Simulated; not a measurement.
## CsNdS2 (R-3m): Hubbard U and Hund's J by constrained RPA

How strongly is the local Coulomb interaction screened in CsNdS2 (R-3m)?

Method: non-magnetic LDA, then constrained RPA, plane waves, PAW.

**1. Starting point**

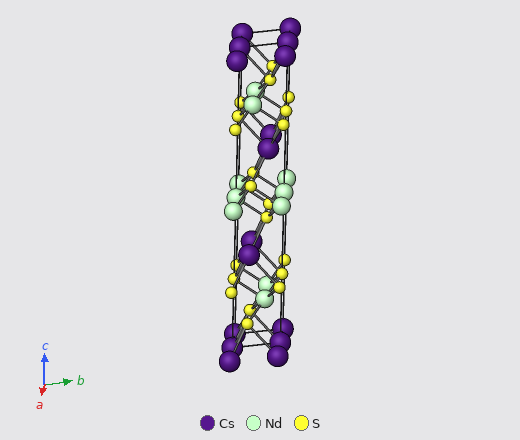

Start, viewed slightly off an axis; caesium purple, neodymium light green, sulfur yellow. 2×1×1 cells are drawn. This picture shows the conventional cell, with its axes. Bonds to atoms that aren't drawn are left out. Some periodic images of atoms are drawn too.

The cell and positions are those that the Materials Project relaxed with its own functionals (PBE, PBE+U or r2SCAN), kept fixed. The program's search for lower electronic states was switched off, so nothing shows that the state found is the lowest. Spin-orbit coupling is left out unless a step names it. The default PAW set here is soft_2. Its files were made with PBE.

**2. LDA bands and orbital weights**

This step: DFT, LDA, plane waves, PAW.

input.yaml

```yaml
crystal:
  lattice:
    - [-6.679785, -3.68724486, 3.68724486]
    - [-3.68724486, -6.679785, 3.68724486]
    - [-3.68724486, -3.68724486, 6.679785]
  atoms:
    - { symbol: Cs, position: [0.0, 0.0, 0.0] }
    - { symbol: Nd, position: [0.5, 0.5, 0.5] }
    - { symbol: S, position: [0.77102832, 0.77102832, 0.77102832] }
    - { symbol: S, position: [0.22897168, 0.22897168, 0.22897168] }
kpoints:
  mp_grid: { grid: [6, 6, 6] }
  band_path:
    path:
      - [[0.0, 0.0, 0.0], [0.5, 0.5, 0.5], [0.81822064, 0.18177936, 0.5]]
      - [[0.5, -0.18177936, 0.18177936], [0.5, 0.0, 0.0], [0.0, 0.0, 0.0], [0.34088968, -0.34088968, 0.0]]
      - [[0.65911032, 0.0, 0.34088968], [0.5, 0.0, 0.5], [0.0, 0.0, 0.0]]
    npoints: 10
hamiltonian:
  xc: lda
scf:
  occupations: { method: gaussian, width: 0.08 }
  n_extra_bands: 21
  max_iter: 150
  lower_state_search: "off"
output:
  eigenvalues: true
  fatbands: true
  write_density: true
  write_potential: true
  elf: true
  volumetric_format: npy
```

Launch:

```sh
$ dft run input.yaml --threads 4 --pin off --max-ram 9216MiB --backend cpu --events-out ev --progress --plain --runs-dir out
```

Numbers of over 12 decimals in the logs are rounded to 6 here.

The program printed:

```text
basis.fft_grid_basis auto: the FFT boxes are laid along the combinations [[1, -1, 0], [0, 1, 0], [0, -1, 1]] of the cell's own vectors, 4.232, 8.474 and 4.232 Å long. The dense box has 30×60×30 points. Along the cell's own vectors, as sized, it would have 60×60×60, 4.00 times as many. Of the 12 symmetry operations that the crystal satisfies within crystal.symmetry.tolerance (time reversal apart; of a slab, those that [...]
Nd: projections on atomic orbitals take those of the free atom [Kr 4d10] 4f4 5s2 5p6 5d0 6s2, of charge +0.00 (hamiltonian.pseudopotentials.projection_atoms); the dataset's partial waves leave at most 1.1e-3 of an orbital's norm unspanned inside its sphere
scf.n_extra_bands = 21 over 18 filled bands (N_el = 35.0): the run solves 39 bands
Engine: dft, aarch64-unknown-linux-gnu
Pseudopotentials: kind: paw
Pseudopotential: Cs, paw, valence charge 9, recommended cutoff 420 eV (normal), Cs.paw
Pseudopotential: Nd, paw, valence charge 14, recommended cutoff 420 eV (normal), Nd.paw
Pseudopotential: S, paw, valence charge 6, recommended cutoff 420 eV (normal), S.paw
Functional definition: SPW92
  exchange = slater_x
  correlation = pw_c
Crystal: 4 atoms, lattice volume = 125.860 Å³
Basis set: ecut = 420 eV, 2439 PW (Γ), FFT grids on a1−a2, a2, −a2+a3
Bands: 39, of which v1, the nominal top of the filled ones, is band 18 counted from 1 (17 counted from 0)
Symmetry: 12 space group operations
Space group: R-3m (ITA 166), of the structure as read, at distance tolerance 5.0e-5 Å
k-points: 32 of 216
Non-local potential: Cs, projectors of the file, l = 0: 3, l = 1: 2, l = 2: 2, l = 3: 2
Non-local potential: Nd, projectors of the file, l = 0: 3, l = 1: 2, l = 2: 2, l = 3: 3
Non-local potential: S, projectors of the file, l = 0: 2, l = 1: 2, l = 2: 2
PAW form: soft (Blöchl's): semilocal exchange-correlation on the pseudo side does not see the compensation charge
PAW frozen core: Cs, regenerated for the run's functional, and the local potential with it (the file was generated under x = pbe(κ = 0.804, μ = 0.219515), c = pbe(β = 0.066725))
PAW frozen core: Nd, regenerated for the run's functional, and the local potential with it (the file was generated under x = pbe(κ = 0.804, μ = 0.219515), c = pbe(β = 0.066725))
PAW frozen core: S, regenerated for the run's functional, and the local potential with it (the file was generated under x = pbe(κ = 0.804, μ = 0.219515), c = pbe(β = 0.066725))
PAW one-centre angular grid: Cs, 194 points (default); XC on 64 Gauss nodes
PAW one-centre angular grid: Nd, 590 points (default); XC on 64 Gauss nodes
PAW one-centre angular grid: S, 110 points (default); XC on 64 Gauss nodes
Initial density: superposition of atomic densities (neutral atoms: chi_scale 0, normalization atom), corrected by the library's trained network
Initial wavefunctions: pseudopotential atomic-orbital guess
Functional: x = slater, c = lda
SCF iter   1: F=—  HF=-14393.312351 eV  |F-HF|=—  |Δ(HF+E_count)|=         —  Δρ=1.04e-2  dr2=1.79e-1  ethr=1.77e-3  ⟨swp⟩=5.5  Hψ=5885  notcnv=0  defer=189
preconditioner: auto → LDOS  [metal: Δε(μ)=0.000 eV  Ē_g=12.148 eV  σ=0.080 eV  W_gap=0.00  n_scr=28 (ndim 8)  ℏωp=18.4 eV  f_vac=0.018  D(μ)=49.51/eV (n_scr^D=1268)  β→1.0]
SCF iter   2: F=—  HF=-14393.361965 eV  |F-HF|=—  |Δ(HF+E_count)|=   4.96e-2  Δρ=3.36e-2  dr2=5.08e-1  ethr=5.13e-4  ⟨swp⟩=2.3  Hψ=2005  notcnv=0  defer=293  recentre
SCF iter   3: F=—  HF=-14393.381345 eV  |F-HF|=—  |Δ(HF+E_count)|=   1.94e-2  Δρ=4.50e-2  dr2=9.10e-1  ethr=5.13e-4  ⟨swp⟩=2.0  Hψ=1574  notcnv=0  defer=293
SCF iter   4: F=—  HF=-14393.295180 eV  |F-HF|=—  |Δ(HF+E_count)|=   8.62e-2  Δρ=7.08e-3  dr2=5.13e-2  ethr=5.13e-4  ⟨swp⟩=1.8  Hψ=1517  notcnv=0  defer=218
SCF iter   5: F=—  HF=-14393.288806 eV  |F-HF|=—  |Δ(HF+E_count)|=   6.37e-3  Δρ=4.50e-3  dr2=1.75e-2  ethr=1.47e-4  ⟨swp⟩=1.0  Hψ=950  notcnv=0  defer=218
SCF iter   6: F=—  HF=-14393.292369 eV  |F-HF|=—  |Δ(HF+E_count)|=   3.56e-3  Δρ=6.96e-3  dr2=1.94e-2  ethr=5.00e-5  ⟨swp⟩=1.0  Hψ=970  notcnv=0  defer=209
SCF iter   7: F=—  HF=-14393.288569 eV  |F-HF|=—  |Δ(HF+E_count)|=   3.80e-3  Δρ=5.14e-3  dr2=1.26e-2  ethr=5.00e-5  ⟨swp⟩=1.0  Hψ=950  notcnv=0  defer=209
SCF iter   8: F=—  HF=-14393.286140 eV  |F-HF|=—  |Δ(HF+E_count)|=   2.43e-3  Δρ=1.46e-3  dr2=2.43e-3  ethr=3.61e-5  ⟨swp⟩=1.0  Hψ=950  notcnv=0  defer=209
SCF iter   9: F=—  HF=-14393.286343 eV  |F-HF|=—  |Δ(HF+E_count)|=   2.03e-4  Δρ=2.05e-3  dr2=1.12e-3  ethr=6.93e-6  ⟨swp⟩=2.0  Hψ=1178  notcnv=0  defer=209
SCF iter  10: F=—  HF=-14393.285770 eV  |F-HF|=—  |Δ(HF+E_count)|=   5.72e-4  Δρ=8.60e-4  dr2=2.12e-4  ethr=3.19e-6  ⟨swp⟩=1.0  Hψ=950  notcnv=0  defer=209
SCF iter  11: F=—  HF=-14393.285660 eV  |F-HF|=—  |Δ(HF+E_count)|=   1.10e-4  Δρ=2.30e-4  dr2=1.95e-5  ethr=6.07e-7  ⟨swp⟩=1.2  Hψ=958  notcnv=0  defer=209
SCF iter  12: F=—  HF=-14393.285657 eV  |F-HF|=—  |Δ(HF+E_count)|=   3.71e-6  Δρ=8.40e-5  dr2=3.34e-6  ethr=5.57e-8  ⟨swp⟩=1.8  Hψ=1010  notcnv=0  defer=209
SCF iter  13: F=—  HF=-14393.285656 eV  |F-HF|=—  |Δ(HF+E_count)|=   5.02e-7  Δρ=1.66e-5  dr2=1.32e-7  ethr=9.55e-9  ⟨swp⟩=1.8  Hψ=1011  notcnv=0  defer=209
SCF iter  14: F=-14393.285656 eV  HF=-14393.285656 eV  |F-HF|=1.41e-9  |Δ(HF+E_count)|=   2.25e-8  Δρ=1.86e-6  dr2=3.47e-9  ethr=2.86e-10  ⟨swp⟩=9.8  Hψ=5580  notcnv=0
SCF 1 converged in 14 iterations: F = -14393.285656 eV  dr2 = 3.47e-9
  greatest PAW one-centre occupation: 0.984 electrons in one spin orbital (limit 2), on the Nd atom at site 1 (counted from 0), in its partial waves of l = 0
NSCF: frozen V_eff on 73 k-points
SCF converged after 14 iterations
Free energy (F): -14393.285656 eV
Harris-Foulkes:  -14393.285656 eV  (|F-HF|=1.41e-9)
Internal energy: -14393.124692 eV  (E = F + TS)
E sigma→0 (E₀):  -14393.205174 eV
Entropy (-TS):   -0.160965 eV (-40.241 meV/atom)
Fermi energy:    7.309968 eV
--- Per-component energies (eV) ---
  E_band       = -107.420792
  E_kinetic    = 717.861732
  E_local      = -1663.527672  (includes V_loc(G=0)·N_el)
  E_nonlocal   = 140.089658
  E_hartree    = 652.326944
  E_xc         = -589.538671
  E_vxc        = -546.010115  (∫ρ·V_xc dr)
  E_paw        = -11655.205031  (= ΣΔE_a)
  E_vpaw       = -60.488391  (= ΣTr[D̂ρ^β])
  E_aug_tail   = 0.000002  (compensation charges beyond the density's cutoff)
  E_ewald      = -1996.420014
  E_core_change = 1.288361  (= ΣΔE_core)
  E_smearing   = -0.160965  (= −TS)
  E_closure    = -0.000000  (closes the sum)
  Σ components = -14393.285656   (vs F -14393.285656, Δ=0.00e0)
--- Band table (eV; the first three rows and the last of 32) ---
  k-point 0: bands = [... 14 lower, 5.5434, 5.5434, 7.2998, 7.3547, 7.3547, 7.4368, 7.7545, 7.7775, ... 17 higher]
  k-point 1: bands = [... 14 lower, 5.4171, 5.4218, 7.3083, 7.3498, 7.3522, 7.4164, 7.5241, 7.6475, ... 17 higher]
  k-point 2: bands = [... 14 lower, 5.2325, 5.3070, 7.3049, 7.3140, 7.3464, 7.3734, 7.3903, 7.5065, ... 17 higher]
  k-point 31: bands = [... 14 lower, 5.4721, 5.4721, 7.2827, 7.3529, 7.3529, 7.4368, 7.5921, 7.7420, ... 17 higher]
```

Elapsed: 7.2 s, on 4 threads of Arm Neoverse V1, shared host; peak memory 0.53 GiB; 27 s of CPU time.

In the SCF lines HF is the Harris–Foulkes energy and dr2 the Hartree energy of the density residual, in eV; the loop may stop once dr2 is under the threshold and the program's other checks hold. Hψ counts applications of the Hamiltonian.

The electronic bands at the labelled points (eV, zero at the Fermi level):

```tsv
point	band 14	band 15	band 16	band 17	band 18	band 19	band 20	band 21
Γ	-1.89	-1.77	-1.77	-0.01	0.04	0.04	0.13	0.44
T	-2.53	-1.84	-1.84	-0.03	0.04	0.04	0.13	0.28
H2	-2.53	-2.51	-2.17	-0.01	-0.01	0.01	0.04	0.08
jump to H0	-2.53	-2.51	-2.17	-0.01	-0.01	0.01	0.04	0.08
L	-2.45	-2.44	-2.12	-0.03	-0.02	0.00	0.05	0.07
Γ	-1.89	-1.77	-1.77	-0.01	0.04	0.04	0.13	0.44
S0	-2.53	-2.52	-2.15	-0.01	-0.01	0.00	0.04	0.08
jump to S2	-2.53	-2.52	-2.15	-0.01	-0.01	0.00	0.04	0.08
F	-2.56	-1.99	-1.99	-0.02	-0.01	0.02	0.05	0.09
Γ	-1.89	-1.77	-1.77	-0.01	0.04	0.04	0.13	0.44
```

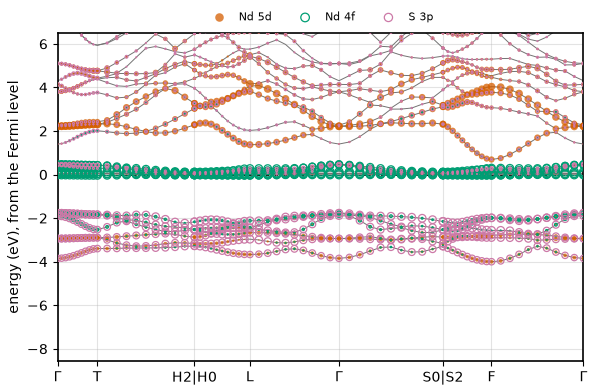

Electronic bands along the path; dots are coloured as in the legend, and their area grows with the weight.

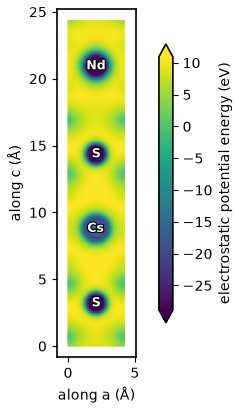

Electrostatic potential energy in the ac plane of the conventional cell at fractional y = 0.000, with atoms of Cs and Nd and S within 0.2 Å of it. With pseudopotentials it is smooth inside the atoms' cores, unlike the true potential. The map starts off the cell's origin, so that atoms lie inside it.

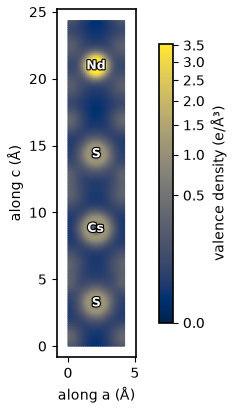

Valence density in the ac plane of the conventional cell at fractional y = 0.000, with atoms of Cs and Nd and S within 0.2 Å of it. It is the smooth field of the valence electrons, not physical close to the nuclei. The map starts off the cell's origin, so that atoms lie inside it. The colour scale is stretched toward low values.

**3. Constrained RPA: Nd f, bands v2 to c5, 4×4×4 mesh, medium accuracy**

Constrained RPA screens the interaction with every transition except those inside the target bands, which a later many-body model would treat itself.

This step: constrained RPA on LDA, plane waves, PAW.

input.yaml, the sections that differ from step 2:

```yaml
kpoints:
  mp_grid: { grid: [6, 6, 6] }
output:
  crpa:
    kmesh: [4, 4, 4]
    target_bands: [v2, c5]
    projections: [{ species: Nd, l: f, shell: 4 }]
  local_orbitals:
    kmesh: [8, 8, 8]
    orbitals: [{ species: Nd, l: f, shell: 4 }]
    window: { bands: [v2, c5] }
    seedname: lo
# crystal, hamiltonian, scf: as in step 2
```

The program printed:

```text
[...]
Crystal: 4 atoms, lattice volume = 125.860 Å³
Basis set: ecut = 420 eV, 2439 PW (Γ)
Bands: 39, of which v1, the nominal top of the filled ones, is band 18 counted from 1 (17 counted from 0)
Symmetry: 12 space group operations
[...]
k-points: 32 of 216
[...]
SCF iter   1: F=—  HF=-14393.312430 eV  |F-HF|=—  |Δ(HF+E_count)|=         —  Δρ=1.04e-2  dr2=1.79e-1  ethr=1.77e-3  ⟨swp⟩=5.5  Hψ=5852  notcnv=0  defer=187
[...]
SCF iter  14: F=-14393.285658 eV  HF=-14393.285658 eV  |F-HF|=1.26e-9  |Δ(HF+E_count)|=   2.74e-8  Δρ=1.70e-6  dr2=3.75e-9  ethr=2.86e-10  ⟨swp⟩=10.0  Hψ=5586  notcnv=0
SCF 1 converged in 14 iterations: F = -14393.285658 eV  dr2 = 3.75e-9
[...]
NSCF: frozen V_eff on 68 k-points
[...]
cRPA screening: q 1/64
cRPA screening: q 2/64
cRPA screening: q 8/64 (q-point 3)
cRPA screening: q 11/64 (q-point 6)
cRPA screening: q 17/64 (q-point 7)
cRPA screening: q 29/64 (q-point 8)
cRPA screening: q 35/64 (q-point 11)
cRPA screening: q 38/64 (q-point 22)
cRPA screening: q 40/64 (q-point 23)
cRPA screening: q 46/64 (q-point 24)
cRPA screening: q 52/64 (q-point 27)
cRPA screening: q 58/64 (q-point 28)
cRPA screening: q 64/64 (q-point 43)
SCF converged after 14 iterations
Free energy (F): -14393.285658 eV
[...]
Internal energy: -14393.124693 eV  (E = F + TS)
E sigma→0 (E₀):  -14393.205175 eV
Entropy (-TS):   -0.160964 eV (-40.241 meV/atom)
Fermi energy:    7.309966 eV
[...]
--- Band table (eV; the first three rows and the last of 32) ---
  k-point 0: bands = [... 14 lower, 5.5434, 5.5434, 7.2998, 7.3547, 7.3547, 7.4368, 7.7545, 7.7775, ... 17 higher]
  k-point 1: bands = [... 14 lower, 5.4171, 5.4218, 7.3083, 7.3498, 7.3522, 7.4164, 7.5241, 7.6475, ... 17 higher]
  k-point 2: bands = [... 14 lower, 5.2325, 5.3069, 7.3049, 7.3140, 7.3464, 7.3734, 7.3903, 7.5065, ... 17 higher]
  k-point 31: bands = [... 14 lower, 5.4721, 5.4721, 7.2827, 7.3529, 7.3529, 7.4368, 7.5921, 7.7420, ... 17 higher]
--- cRPA (band scheme, projected local orbitals): target bands 17..23 (1-based), 7 Wannier function(s), 4×4×4 mesh, 46 bands' worth read of 51 solved, ecut_chi 136.0 eV, v(q+G=0) probe_charge, pair densities all_electron ---
  χ-basis size per q: N_G = 423..460
  window electrons = 3.0000, filled by tetrahedron_uncorrected; constrained ε̄⁻¹(q = 0, 0) head = 0.196666; min gauge Gram eig = 0.7764
  Kanamori averages over each shell's own Wannier functions (sites counted from 0, functions from 1):
    Site 1, 4F, 7 of 7 f orbitals (Wannier functions 1, 2, 3, 4, 5, 6, 7; wannier90's mr 1, 2, 3, 4, 5, 6, 7):
      screened: U = 4.3023 eV, U' = 3.2443 eV, J = 0.5108 eV
      screened f-shell averages: U_bar = F0 = 3.3955 eV, J_bar = 0.6619 eV
      screened, to within: U = 7.3e-3 eV, U' = 7.3e-3 eV, J = 8.2e-4 eV
      screened f-shell averages, to within: U_bar = 5.8e-3 eV, J_bar = 1.1e-3 eV
      bare: V = 24.6690 eV, V' = 23.2455 eV, J = 0.6616 eV
      bare f-shell averages: V_bar = F0 = 23.4488 eV, J_bar = 0.8650 eV
  Hermiticity witness max|P − P†| over intra, direct and exchange elements: 2.13e-14 eV (screened), 7.11e-15 eV (bare)
  Reality witness max|Im| over intra, direct and exchange elements: 2.57e-13 eV (screened), 2.51e-17 eV (bare)
```

Elapsed: 14 min, on 4 threads; peak memory 1.5 GiB; 54 min of CPU time.

Numbers from this step:

```yaml
u: 4.302 eV
u_prime_inter_orbital: 3.244 eV
j: 0.5108 eV
bare_v: 24.67 eV
bare_j: 0.6616 eV
stated_bound_on_u: 0.007211 eV
u_over_bare_v: 0.1744
electrons_in_the_window: 3.000
head_of_the_constrained_inverse_dielectric_matrix: 0.1967
least_eigenvalue_of_the_projection_s_overlap: 0.7764
target_functions: 7
bands_in_the_sums: 46
r_m_s_miss_of_the_model_bands: 0.001428 eV
width_of_the_target_bands: 0.4948 eV
weight_of_the_projected_orbitals_in_the_window: 0.9432
```

On the Nd f shell, screening brings the on-site interaction from 24.7 eV down to U = 4.30 eV.

Kanamori averages over each shell's functions. Crpa shells, by row:

```tsv
site	element	shell	orbitals	U (eV)	U' (eV)	J (eV)	bare V (eV)	bare V' (eV)	bare J (eV)	bound on U (eV)
2	Nd	4F	7	4.302	3.244	0.5108	24.67	23.25	0.6616	0.007211
```

Density-density elements U_iijj, eV. U matrix, by row:

```tsv
orbital	Nd2 fz3	Nd2 fxz2	Nd2 fyz2	Nd2 fz(x2-y2)	Nd2 fxyz	Nd2 fx(x2-3y2)	Nd2 fy(3x2-y2)
Nd2 fz3	4.09	3.505	3.505	3.201	3.238	2.748	2.748
Nd2 fxz2	3.505	4.404	3.225	3.366	3.408	2.947	2.942
Nd2 fyz2	3.505	3.225	4.404	3.366	3.408	2.942	2.947
Nd2 fz(x2-y2)	3.201	3.366	3.366	4.186	3.51	3.312	3.312
Nd2 fxyz	3.238	3.408	3.408	3.51	4.274	3.34	3.34
Nd2 fx(x2-3y2)	2.748	2.947	2.942	3.312	3.34	4.38	3.823
Nd2 fy(3x2-y2)	2.748	2.942	2.947	3.312	3.34	3.823	4.38
```

Exchange elements U_ijji, eV. J matrix, by row:

```tsv
orbital	Nd2 fz3	Nd2 fxz2	Nd2 fyz2	Nd2 fz(x2-y2)	Nd2 fxyz	Nd2 fx(x2-3y2)	Nd2 fy(3x2-y2)
Nd2 fz3	-	0.353	0.353	0.739	0.77	0.365	0.365
Nd2 fxz2	0.353	-	0.622	0.522	0.514	0.486	0.487
Nd2 fyz2	0.353	0.622	-	0.522	0.514	0.487	0.486
Nd2 fz(x2-y2)	0.739	0.522	0.522	-	0.361	0.635	0.635
Nd2 fxyz	0.77	0.514	0.514	0.361	-	0.617	0.617
Nd2 fx(x2-3y2)	0.365	0.486	0.487	0.635	0.617	-	0.278
Nd2 fy(3x2-y2)	0.365	0.487	0.486	0.635	0.617	0.278	-
```

Projected local orbitals of the target window. The electronic bands at the labelled points (eV, zero at the Fermi level; # counts the bands kept):

```tsv
point	#1	#2	#3	#4	#5
Γ	-0.01	0.04	0.04	0.13	0.44
T	-0.03	0.04	0.04	0.13	0.28
H2	-0.01	0.00	0.01	0.04	0.08
jump to H0	-0.01	0.00	0.01	0.04	0.08
L	-0.03	-0.02	0.00	0.05	0.07
Γ	-0.01	0.04	0.04	0.13	0.44
S0	-0.01	0.00	0.01	0.04	0.08
jump to S2	-0.01	0.00	0.01	0.04	0.08
F	-0.02	-0.01	0.02	0.05	0.09
Γ	-0.01	0.04	0.04	0.13	0.44
```

The same for Kohn-Sham, solved directly:

```tsv
point	#1	#2	#3	#4	#5
Γ	-0.01	0.04	0.04	0.13	0.44
T	-0.03	0.04	0.04	0.13	0.28
H2	-0.01	-0.01	0.01	0.04	0.08
H0	-0.01	-0.01	0.01	0.04	0.08
L	-0.03	-0.02	0.00	0.05	0.07
Γ	-0.01	0.04	0.04	0.13	0.44
S0	-0.01	-0.01	0.00	0.04	0.08
S2	-0.01	-0.01	0.00	0.04	0.08
F	-0.02	-0.01	0.02	0.05	0.09
Γ	-0.01	0.04	0.04	0.13	0.44
```

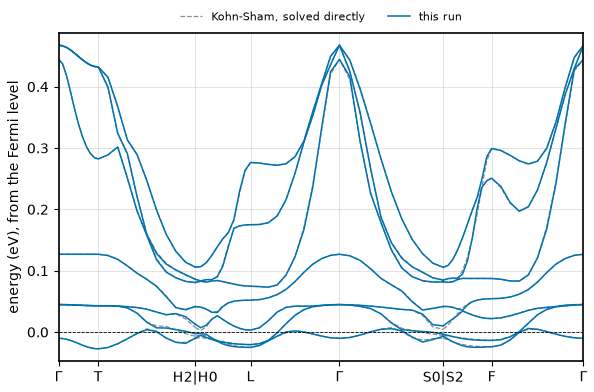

Electronic bands along the path; dashed: Kohn-Sham, solved directly.

Onsite levels, by row:

```tsv
orbital	level less Fermi level (eV)
Nd2 fz3	0.1284
Nd2 fxz2	0.0921
Nd2 fyz2	0.0921
Nd2 fz(x2-y2)	0.0704
Nd2 fxyz	0.0524
Nd2 fx(x2-3y2)	0.1066
Nd2 fy(3x2-y2)	0.1066
```

Largest distinct elements between sites. Hoppings, by row:

```tsv
from	to	cell	distance (Å)	t (eV)
Nd2 fy(3x2-y2)	Nd2 fy(3x2-y2)	-1 1 0	4.232	0.058
Nd2 fz3	Nd2 fz3	-1 0 1	4.232	0.0491
Nd2 fxz2	Nd2 fxz2	1 0 -1	4.232	0.0483
Nd2 fx(x2-3y2)	Nd2 fxz2	1 0 -1	4.232	-0.025
Nd2 fz(x2-y2)	Nd2 fz3	0 1 -1	4.232	0.0244
Nd2 fz(x2-y2)	Nd2 fz(x2-y2)	-1 1 0	4.232	-0.0203
Nd2 fx(x2-3y2)	Nd2 fxz2	0 1 -1	4.232	-0.0185
Nd2 fz3	Nd2 fz3	1 -1 0	4.232	0.0179
Nd2 fxyz	Nd2 fz3	1 -1 0	4.232	-0.0164
Nd2 fx(x2-3y2)	Nd2 fxyz	0 -1 1	4.232	0.013
Nd2 fy(3x2-y2)	Nd2 fy(3x2-y2)	-2 2 0	8.464	0.0115
Nd2 fy(3x2-y2)	Nd2 fy(3x2-y2)	0 1 -1	4.232	0.0108
```

(Part 1 of 2 ends here.)

[Paths, hosts, dates, memory and timing lines, banners, echoed tables and standing remarks are left out of the program output.]

[Logs are printed without paths, hosts, clocks, repeated set-up lines and the standing remarks that a program may print on its own settings, such as how far it seeks lower states.]

[Runs of the session that timed out or met a known fault of the program may be left out.]

[Hosts, paths, dates, database ids (printed as entryN), source tags and the programs' standing remarks are cut or masked in the printed files.]
